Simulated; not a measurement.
**AgPHOF$_{3}$: molecular dynamics**

AgPHOF$_{3}$, computed with RKS revPBE/def2-SVP.

The geometry comes from this level: PBE0-D4/def2-TZVP. Figures and captions count atoms from 1; the log counts them from 0 in places.

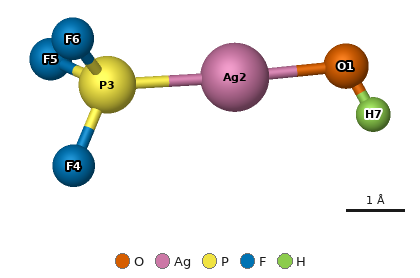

**Figure 1.** The input geometry (ball-and-stick view, seen at a tilt; atoms are numbered from 1 in the order of the input). Sticks mark near contacts.

Input file:
```yaml
crystal:
  periodic: [false, false, false]
  atoms:
    - {symbol: O, position_ang: [1.504572, -2.496607, 0.389818]}
    - {symbol: Ag, position_ang: [0.530586, -0.807281, 0.151567]}
    - {symbol: P, position_ang: [-0.512587, 1.158967, -0.071802]}
    - {symbol: F, position_ang: [-1.901105, 1.148181, -0.756336]}
    - {symbol: F, position_ang: [0.169672, 2.277189, -0.898070]}
    - {symbol: F, position_ang: [-0.861071, 1.968239, 1.201777]}
    - {symbol: H, position_ang: [1.069933, -3.248688, -0.016945]}
basis:
  gaussian: {orbitals: def2-SVP}
hamiltonian: {xc: {name: revPBE}}
md: {timestep: 0.5 fs, n_steps: 20, ensemble: nvt_langevin, temperature: 700, initial_velocities: maxwell_boltzmann, friction: 0.01, seed: 268}
```

Machine: 4 threads of Arm Neoverse V2, 23 GiB of memory available, shared host.

Launch command:
```bash
dft run in.yaml --threads 4 --pin off --events-out ev --progress --plain --max-ram 10444MiB
```

The program's output:
```
Functional definition: revPBE
  name "revPBE"
  cite "Zhang & Yang, Phys. Rev. Lett. 80, 890 (1998) doi:10.1103/PhysRevLett.80.890"
  cite "Perdew, Burke & Ernzerhof, Phys. Rev. Lett. 77, 3865 (1996) doi:10.1103/PhysRevLett.77.3865"
  parameter kappa = 1.245
  parameter beta = 0.06672455060314922
  exchange = pbe_x(kappa = kappa, mu = beta*pi^2/3)
  correlation = pbe_c(beta = beta)
1134 factors; their error is unknown
mean field evaluation 1: about -23477.9380 eV, gradient 7.7e1 eV
mean field evaluation 2: about -23249.3584 eV, gradient 2.4e2 eV
mean field evaluation 4: about -23488.0342 eV, gradient 2.7e1 eV
mean field evaluation 8: about -23489.2117 eV, gradient 6.0e-1 eV
mean field evaluation 16: about -23489.1704 eV, gradient 1.5e-4 eV
mean field -23489.17037885 eV, -863.2110898912 hartree, gradient 2.9e-5 eV, S^2 0.000000; 0 other end points of the search recorded, 0 dependent functions left out
the calculation of the forces begins
reference -23489.17044427 eV, -863.2110922952 hartree; 35, 35 occupied and 75, 75 virtual orbitals, 1134 factors
md step     0: t =     0.00 fs  T =   600.0 K  F+E_penalty+E_count = -23489.17037885 eV  E_kin = 0.542892 eV  (28 SCF iters)
these checks for a lower state are left out or cut short: starts, cluster_reference, orbital_swaps, neighbouring_geometries, increment
1134 factors; their error is unknown
mean field -23489.17571065 eV, -863.2112858313 hartree, gradient 8.5e-5 eV, S^2 0.000000; 0 other end points of the search recorded, 0 dependent functions left out
[... from here on the field's lines of each further geometry are left out, up to the last ...]
md step     1: t =     0.50 fs  T =   639.1 K  F+E_penalty+E_count = -23489.17571065 eV  E_kin = 0.578281 eV  (27 SCF iters)
md step     2: t =     1.00 fs  T =   657.1 K  F+E_penalty+E_count = -23489.18510295 eV  E_kin = 0.594519 eV  (27 SCF iters)
md step     3: t =     1.50 fs  T =   719.3 K  F+E_penalty+E_count = -23489.20323545 eV  E_kin = 0.650800 eV  (28 SCF iters)
md step     4: t =     2.00 fs  T =   746.1 K  F+E_penalty+E_count = -23489.22626860 eV  E_kin = 0.675063 eV  (27 SCF iters)
md step     5: t =     2.50 fs  T =   762.5 K  F+E_penalty+E_count = -23489.24496076 eV  E_kin = 0.689937 eV  (27 SCF iters)
md step     6: t =     3.00 fs  T =   776.2 K  F+E_penalty+E_count = -23489.25492469 eV  E_kin = 0.702300 eV  (28 SCF iters)
md step     7: t =     3.50 fs  T =   784.5 K  F+E_penalty+E_count = -23489.25625860 eV  E_kin = 0.709864 eV  (27 SCF iters)
md step     8: t =     4.00 fs  T =   765.2 K  F+E_penalty+E_count = -23489.24887331 eV  E_kin = 0.692375 eV  (28 SCF iters)
md step     9: t =     4.50 fs  T =   789.8 K  F+E_penalty+E_count = -23489.23627291 eV  E_kin = 0.714603 eV  (27 SCF iters)
md step    10: t =     5.00 fs  T =   776.1 K  F+E_penalty+E_count = -23489.22442583 eV  E_kin = 0.702235 eV  (28 SCF iters)
md step    11: t =     5.50 fs  T =   761.8 K  F+E_penalty+E_count = -23489.21857869 eV  E_kin = 0.689334 eV  (28 SCF iters)
md step    12: t =     6.00 fs  T =   729.0 K  F+E_penalty+E_count = -23489.22273395 eV  E_kin = 0.659594 eV  (28 SCF iters)
md step    13: t =     6.50 fs  T =   667.9 K  F+E_penalty+E_count = -23489.23602824 eV  E_kin = 0.604331 eV  (27 SCF iters)
md step    14: t =     7.00 fs  T =   703.7 K  F+E_penalty+E_count = -23489.25336696 eV  E_kin = 0.636715 eV  (28 SCF iters)
md step    15: t =     7.50 fs  T =   712.5 K  F+E_penalty+E_count = -23489.26633388 eV  E_kin = 0.644698 eV  (28 SCF iters)
md step    16: t =     8.00 fs  T =   676.3 K  F+E_penalty+E_count = -23489.26861781 eV  E_kin = 0.611958 eV  (28 SCF iters)
md step    17: t =     8.50 fs  T =   661.4 K  F+E_penalty+E_count = -23489.25640373 eV  E_kin = 0.598467 eV  (28 SCF iters)
md step    18: t =     9.00 fs  T =   595.7 K  F+E_penalty+E_count = -23489.22934004 eV  E_kin = 0.538991 eV  (27 SCF iters)
md step    19: t =     9.50 fs  T =   548.1 K  F+E_penalty+E_count = -23489.19744658 eV  E_kin = 0.495917 eV  (28 SCF iters)
the calculation of the forces begins
reference -23489.17594412 eV, -863.2112944110 hartree; 35, 35 occupied and 75, 75 virtual orbitals, 1134 factors
1134 factors; their error is unknown
mean field evaluation 128: about -23489.2165 eV, gradient 7.3e-1 eV
mean field -23489.17587676 eV, -863.2112919359 hartree, gradient 4.6e-5 eV, S^2 0.000000; 1 other end points of the search recorded, 0 dependent functions left out
the calculation of the forces begins
reference -23489.17594412 eV, -863.2112944110 hartree; 35, 35 occupied and 75, 75 virtual orbitals, 1134 factors
md step    20: t =    10.00 fs  T =   514.5 K  F+E_penalty+E_count = -23489.17587676 eV  E_kin = 0.465522 eV  (32 SCF iters)
```

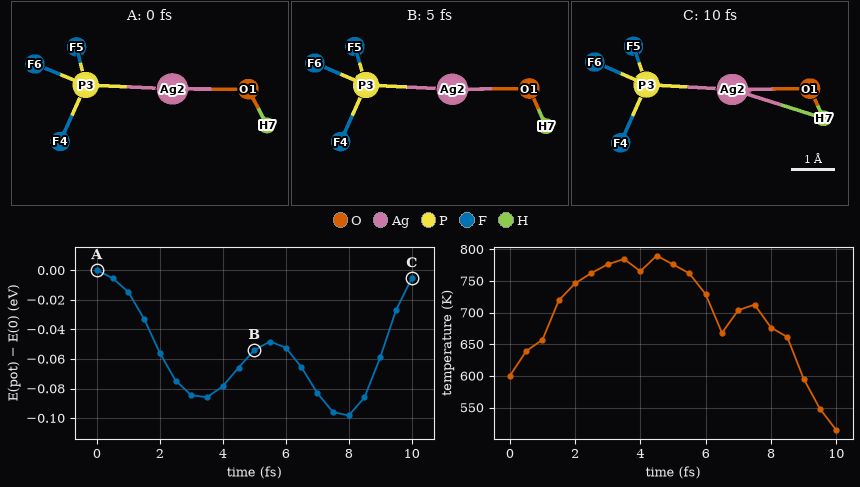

**Figure 2.** Frames of the molecular dynamics (ball-and-stick, seen at a tilt) above the curves, on which the letters mark them. The trajectory kept here has 21 frames over 10 fs. The temperature starts at 600 K, ranges from 514 to 790 K and averages 668 K over the second half. The potential energy ends 0.005 eV below its first value. After an unweighted best fit of the last frame on the first, the root-mean-square displacement is 0.16 Å, and H7 has moved furthest (0.32 Å).

```
Total energy: -23489.17594412 eV, -863.2112944110 hartree
Atom 0 at     1.557300    -2.526464     0.387399 Å, force     0.427855     1.299143     1.706819 eV/Å
Atom 1 at     0.526654    -0.822661     0.154966 Å, force     0.487974    -0.050489     0.201330 eV/Å
Atom 2 at    -0.502148     1.148942    -0.096606 Å, force     0.283528     1.409438     0.627287 eV/Å
Atom 3 at    -1.933712     1.120717    -0.785845 Å, force    -0.549664     0.038404    -0.062761 eV/Å
Atom 4 at     0.121274     2.377888    -0.983210 Å, force    -0.243419    -0.700403     0.675149 eV/Å
Atom 5 at    -0.827013     1.945232     1.311469 Å, force     0.168795    -0.453737    -1.215872 eV/Å
Atom 6 at     1.203598    -2.906818    -0.392866 Å, force    -0.575069    -1.542357    -1.931952 eV/Å
Dipole moment:    -0.437894     0.450459    -0.306195 e Å
```

Trajectory as extended XYZ (Å, eV, eV/Å), 21 frames, from step=0 to step=20:
```
7
Properties=species:S:1:pos:R:3:forces:R:3 step=0 time_fs=0.0 energy=-23489.17038 temperature=600.0
O     1.5046   -2.4966    0.3898    0.6304   0.3794   0.4473
Ag    0.5306   -0.8073    0.1516   -0.0279  -0.0945  -0.0347
P    -0.5126    1.1590   -0.0718    1.3394  -2.4520   0.3029
F    -1.9011    1.1482   -0.7563   -2.0747  -0.0932  -1.0377
F     0.1697    2.2772   -0.8981    1.0790   1.6731  -1.2567
F    -0.8611    1.9682    1.2018   -0.4984   1.1998   1.9648
H     1.0699   -3.2487   -0.0169   -0.4479  -0.6125  -0.3859
7
Properties=species:S:1:pos:R:3:forces:R:3 step=1 time_fs=0.5 energy=-23489.17571 temperature=639.1
O     1.5074   -2.4984    0.3909    0.7749   0.7382   0.6485
Ag    0.5305   -0.8077    0.1516    0.0109  -0.0963  -0.0264
P    -0.5136    1.1589   -0.0730    1.4693  -2.2687   0.3756
F    -1.9002    1.1474   -0.7559   -2.1710  -0.0886  -1.0698
F     0.1666    2.2816   -0.9022    1.0017   1.5550  -1.1522
F    -0.8597    1.9666    1.2065   -0.4627   1.1240   1.8232
H     1.0732   -3.2273   -0.0398   -0.6232  -0.9636  -0.5988
7
Properties=species:S:1:pos:R:3:forces:R:3 step=2 time_fs=1.0 energy=-23489.18510 temperature=657.1
O     1.5105   -2.5002    0.3920    0.7942   0.8665   0.7386
Ag    0.5302   -0.8082    0.1516    0.0487  -0.0969  -0.0180
P    -0.5146    1.1588   -0.0745    1.5823  -2.0819   0.4451
F    -1.8997    1.1463   -0.7558   -2.2502  -0.0829  -1.0933
F     0.1634    2.2863   -0.9065    0.9236   1.4346  -1.0474
F    -0.8583    1.9650    1.2111   -0.4270   1.0454   1.6761
H     1.0751   -3.2090   -0.0648   -0.6716  -1.0849  -0.7009
7
Properties=species:S:1:pos:R:3:forces:R:3 step=3 time_fs=1.5 energy=-23489.20324 temperature=719.3
O     1.5135   -2.5021    0.3930    0.6508   0.7264   0.6554
Ag    0.5298   -0.8087    0.1515    0.0858  -0.1013  -0.0101
P    -0.5154    1.1589   -0.0761    1.6723  -1.8839   0.5092
F    -1.8996    1.1451   -0.7561   -2.3042  -0.0763  -1.1045
F     0.1601    2.2915   -0.9110    0.8425   1.3081  -0.9401
F    -0.8568    1.9639    1.2157   -0.3907   0.9612   1.5196
H     1.0753   -3.1947   -0.0930   -0.5565  -0.9342  -0.6295
7
Properties=species:S:1:pos:R:3:forces:R:3 step=4 time_fs=2.0 energy=-23489.22627 temperature=746.1
O     1.5168   -2.5041    0.3941    0.3794   0.3925   0.4087
Ag    0.5293   -0.8092    0.1515    0.1236  -0.1096  -0.0014
P    -0.5158    1.1587   -0.0777    1.7228  -1.6649   0.5666
F    -1.9000    1.1439   -0.7567   -2.3231  -0.0709  -1.0992
F     0.1569    2.2969   -0.9157    0.7604   1.1744  -0.8296
F    -0.8553    1.9632    1.2204   -0.3508   0.8673   1.3497
H     1.0741   -3.1829   -0.1245   -0.3124  -0.5889  -0.3947
7
Properties=species:S:1:pos:R:3:forces:R:3 step=5 time_fs=2.5 energy=-23489.24496 temperature=762.5
O     1.5205   -2.5060    0.3950    0.0477  -0.0165   0.0558
Ag    0.5289   -0.8098    0.1515    0.1612  -0.1180   0.0088
P    -0.5159    1.1583   -0.0791    1.7413  -1.4416   0.6080
F    -1.9006    1.1426   -0.7574   -2.3130  -0.0663  -1.0797
F     0.1539    2.3023   -0.9202    0.6804   1.0394  -0.7193
F    -0.8538    1.9625    1.2252   -0.3114   0.7733   1.1809
H     1.0718   -3.1720   -0.1577   -0.0063  -0.1702  -0.0545
7
Properties=species:S:1:pos:R:3:forces:R:3 step=6 time_fs=3.0 energy=-23489.25493 temperature=776.2
O     1.5244   -2.5076    0.3959   -0.2687  -0.3822  -0.3148
Ag    0.5286   -0.8105    0.1515    0.1968  -0.1243   0.0195
P    -0.5158    1.1578   -0.0804    1.7444  -1.2114   0.6331
F    -1.9015    1.1414   -0.7583   -2.2810  -0.0601  -1.0499
F     0.1512    2.3079   -0.9247    0.5953   0.8951  -0.6025
F    -0.8521    1.9616    1.2303   -0.2734   0.6802   1.0115
H     1.0696   -3.1605   -0.1903    0.2864   0.2026   0.3033
7
Properties=species:S:1:pos:R:3:forces:R:3 step=7 time_fs=3.5 energy=-23489.25626 temperature=784.5
O     1.5283   -2.5090    0.3966   -0.5545  -0.6865  -0.6783
Ag    0.5282   -0.8111    0.1514    0.2318  -0.1319   0.0302
P    -0.5156    1.1572   -0.0817    1.7273  -0.9750   0.6638
F    -1.9026    1.1398   -0.7595   -2.2303  -0.0518  -1.0112
F     0.1487    2.3137   -0.9289    0.5102   0.7508  -0.4868
F    -0.8504    1.9607    1.2358   -0.2341   0.5800   0.8284
H     1.0685   -3.1489   -0.2217    0.5497   0.5143   0.6538
7
Properties=species:S:1:pos:R:3:forces:R:3 step=8 time_fs=4.0 energy=-23489.24887 temperature=765.2
O     1.5323   -2.5103    0.3972   -0.8105  -0.9303  -1.0271
Ag    0.5278   -0.8118    0.1513    0.2663  -0.1400   0.0426
P    -0.5153    1.1565   -0.0830    1.6940  -0.7357   0.7055
F    -1.9038    1.1382   -0.7609   -2.1710  -0.0438  -0.9680
F     0.1462    2.3195   -0.9328    0.4312   0.6120  -0.3771
F    -0.8487    1.9602    1.2418   -0.1938   0.4724   0.6352
H     1.0676   -3.1366   -0.2521    0.7837   0.7654   0.9890
7
Properties=species:S:1:pos:R:3:forces:R:3 step=9 time_fs=4.5 energy=-23489.23627 temperature=789.8
O     1.5365   -2.5115    0.3975   -1.0202  -1.0969  -1.3297
Ag    0.5273   -0.8127    0.1513    0.2993  -0.1451   0.0554
P    -0.5150    1.1557   -0.0841    1.6428  -0.4966   0.7368
F    -1.9051    1.1369   -0.7625   -2.0970  -0.0381  -0.9175
F     0.1435    2.3254   -0.9366    0.3566   0.4732  -0.2685
F    -0.8471    1.9597    1.2478   -0.1540   0.3664   0.4462
H     1.0675   -3.1229   -0.2804    0.9725   0.9370   1.2772
7
Properties=species:S:1:pos:R:3:forces:R:3 step=10 time_fs=5.0 energy=-23489.22443 temperature=776.1
O     1.5404   -2.5125    0.3975   -1.1618  -1.1768  -1.5547
Ag    0.5268   -0.8137    0.1513    0.3288  -0.1443   0.0670
P    -0.5143    1.1550   -0.0853    1.5802  -0.2603   0.7570
F    -1.9067    1.1357   -0.7639   -2.0106  -0.0327  -0.8627
F     0.1409    2.3316   -0.9407    0.2814   0.3312  -0.1574
F    -0.8455    1.9590    1.2538   -0.1143   0.2654   0.2623
H     1.0704   -3.1076   -0.3063    1.0962   1.0175   1.4886
7
Properties=species:S:1:pos:R:3:forces:R:3 step=11 time_fs=5.5 energy=-23489.21858 temperature=761.8
O     1.5440   -2.5136    0.3971   -1.2303  -1.1612  -1.6804
Ag    0.5265   -0.8147    0.1513    0.3567  -0.1405   0.0796
P    -0.5135    1.1542   -0.0864    1.5128  -0.0273   0.7718
F    -1.9082    1.1344   -0.7654   -1.9184  -0.0274  -0.8066
F     0.1386    2.3378   -0.9451    0.2061   0.1882  -0.0451
F    -0.8442    1.9581    1.2599   -0.0749   0.1681   0.0812
H     1.0761   -3.0900   -0.3288    1.1480   1.0000   1.5995
7
Properties=species:S:1:pos:R:3:forces:R:3 step=12 time_fs=6.0 energy=-23489.22273 temperature=729.0
O     1.5471   -2.5151    0.3963   -1.2238  -1.0450  -1.6842
Ag    0.5262   -0.8157    0.1514    0.3832  -0.1349   0.0945
P    -0.5128    1.1534   -0.0875    1.4267   0.1965   0.7716
F    -1.9102    1.1331   -0.7671   -1.8064  -0.0219  -0.7411
F     0.1363    2.3436   -0.9496    0.1330   0.0484   0.0655
F    -0.8430    1.9570    1.2660   -0.0378   0.0769  -0.0927
H     1.0835   -3.0695   -0.3463    1.1251   0.8800   1.5864
7
Properties=species:S:1:pos:R:3:forces:R:3 step=13 time_fs=6.5 energy=-23489.23603 temperature=667.9
O     1.5495   -2.5166    0.3954   -1.1397  -0.8444  -1.5570
Ag    0.5261   -0.8168    0.1517    0.4059  -0.1248   0.1106
P    -0.5119    1.1526   -0.0884    1.3035   0.3986   0.7565
F    -1.9129    1.1319   -0.7690   -1.6633  -0.0169  -0.6617
F     0.1341    2.3488   -0.9540    0.0690  -0.0767   0.1658
F    -0.8419    1.9557    1.2720   -0.0028  -0.0064  -0.2554
H     1.0931   -3.0472   -0.3588    1.0274   0.6705   1.4412
7
Properties=species:S:1:pos:R:3:forces:R:3 step=14 time_fs=7.0 energy=-23489.25337 temperature=703.7
O     1.5515   -2.5181    0.3942   -0.9776  -0.5680  -1.2884
Ag    0.5259   -0.8178    0.1522    0.4260  -0.1130   0.1265
P    -0.5106    1.1519   -0.0892    1.1514   0.5871   0.7283
F    -1.9158    1.1311   -0.7711   -1.4971  -0.0133  -0.5716
F     0.1320    2.3537   -0.9584    0.0124  -0.1923   0.2600
F    -0.8407    1.9544    1.2779    0.0309  -0.0836  -0.4093
H     1.1055   -3.0242   -0.3667    0.8539   0.3830   1.1545
7
Properties=species:S:1:pos:R:3:forces:R:3 step=15 time_fs=7.5 energy=-23489.26633 temperature=712.5
O     1.5532   -2.5197    0.3927   -0.7533  -0.2345  -0.8918
Ag    0.5259   -0.8188    0.1528    0.4439  -0.1015   0.1415
P    -0.5092    1.1513   -0.0902    0.9870   0.7637   0.7011
F    -1.9190    1.1300   -0.7736   -1.3185  -0.0078  -0.4759
F     0.1301    2.3585   -0.9628   -0.0409  -0.3006   0.3478
F    -0.8392    1.9532    1.2839    0.0624  -0.1590  -0.5628
H     1.1204   -3.0016   -0.3716    0.6194   0.0396   0.7402
7
Properties=species:S:1:pos:R:3:forces:R:3 step=16 time_fs=8.0 energy=-23489.26862 temperature=676.3
O     1.5544   -2.5214    0.3913   -0.4818   0.1363  -0.3828
Ag    0.5259   -0.8198    0.1533    0.4593  -0.0908   0.1561
P    -0.5077    1.1507   -0.0913    0.8204   0.9208   0.6791
F    -1.9223    1.1283   -0.7761   -1.1401  -0.0004  -0.3809
F     0.1281    2.3630   -0.9668   -0.0878  -0.3951   0.4237
F    -0.8373    1.9517    1.2897    0.0898  -0.2293  -0.7088
H     1.1368   -2.9795   -0.3750    0.3401  -0.3416   0.2137
7
Properties=species:S:1:pos:R:3:forces:R:3 step=17 time_fs=8.5 energy=-23489.25640 temperature=661.4
O     1.5552   -2.5229    0.3900   -0.1763   0.5300   0.2296
Ag    0.5260   -0.8205    0.1538    0.4722  -0.0811   0.1700
P    -0.5062    1.1500   -0.0925    0.6702   1.0676   0.6598
F    -1.9254    1.1265   -0.7783   -0.9776   0.0076  -0.2942
F     0.1261    2.3672   -0.9710   -0.1325  -0.4848   0.4960
F    -0.8349    1.9498    1.2955    0.1144  -0.2928  -0.8459
H     1.1543   -2.9583   -0.3771    0.0297  -0.7465  -0.4154
7
Properties=species:S:1:pos:R:3:forces:R:3 step=18 time_fs=9.0 energy=-23489.22934 temperature=595.7
O     1.5560   -2.5244    0.3889    0.1320   0.9187   0.8996
Ag    0.5262   -0.8213    0.1542    0.4826  -0.0724   0.1831
P    -0.5048    1.1494   -0.0940    0.5407   1.2034   0.6521
F    -1.9282    1.1245   -0.7805   -0.8336   0.0173  -0.2168
F     0.1245    2.3713   -0.9752   -0.1756  -0.5689   0.5636
F    -0.8323    1.9482    1.3011    0.1363  -0.3539  -0.9804
H     1.1716   -2.9387   -0.3786   -0.2825  -1.1442  -1.1012
7
Properties=species:S:1:pos:R:3:forces:R:3 step=19 time_fs=9.5 energy=-23489.19745 temperature=548.1
O     1.5567   -2.5257    0.3881    0.3586   1.2043   1.4537
Ag    0.5264   -0.8220    0.1546    0.4886  -0.0624   0.1947
P    -0.5034    1.1492   -0.0953    0.4107   1.3147   0.6404
F    -1.9309    1.1226   -0.7831   -0.6900   0.0277  -0.1389
F     0.1229    2.3748   -0.9792   -0.2117  -0.6391   0.6223
F    -0.8296    1.9468    1.3064    0.1539  -0.4070  -1.1028
H     1.1880   -2.9212   -0.3830   -0.5101  -1.4382  -1.6693
7
Properties=species:S:1:pos:R:3:forces:R:3 step=20 time_fs=10.0 energy=-23489.17588 temperature=514.5
O     1.5573   -2.5265    0.3874    0.4279   1.2991   1.7068
Ag    0.5267   -0.8227    0.1550    0.4880  -0.0505   0.2013
P    -0.5021    1.1489   -0.0966    0.2835   1.4094   0.6273
F    -1.9337    1.1207   -0.7858   -0.5497   0.0384  -0.0628
F     0.1213    2.3779   -0.9832   -0.2434  -0.7004   0.6751
F    -0.8270    1.9452    1.3115    0.1688  -0.4537  -1.2159
H     1.2036   -2.9068   -0.3929   -0.5751  -1.5424  -1.9320
```

Results in brief:

```csv
quantity,value
outcome,finished
mean temperature over the second half,668 K
trajectory,"20 steps, 10 fs"
ensemble,nvt_langevin
temperature in the input,700 K
time step,0.5 fs
potential energy (last step),−23489.1759 eV
SCF solution under orbital rotations (last step),stable
largest force (length of the vector) (last step),2.538 eV/Å
dipole moment (last step),3.36 D
wall time,19 s (CPU time 69 s)
peak memory,0.16 GiB
```

So short a trajectory is not equilibrated. The logged temperature at the start can lie below the typed one, since it is counted over all degrees of freedom.
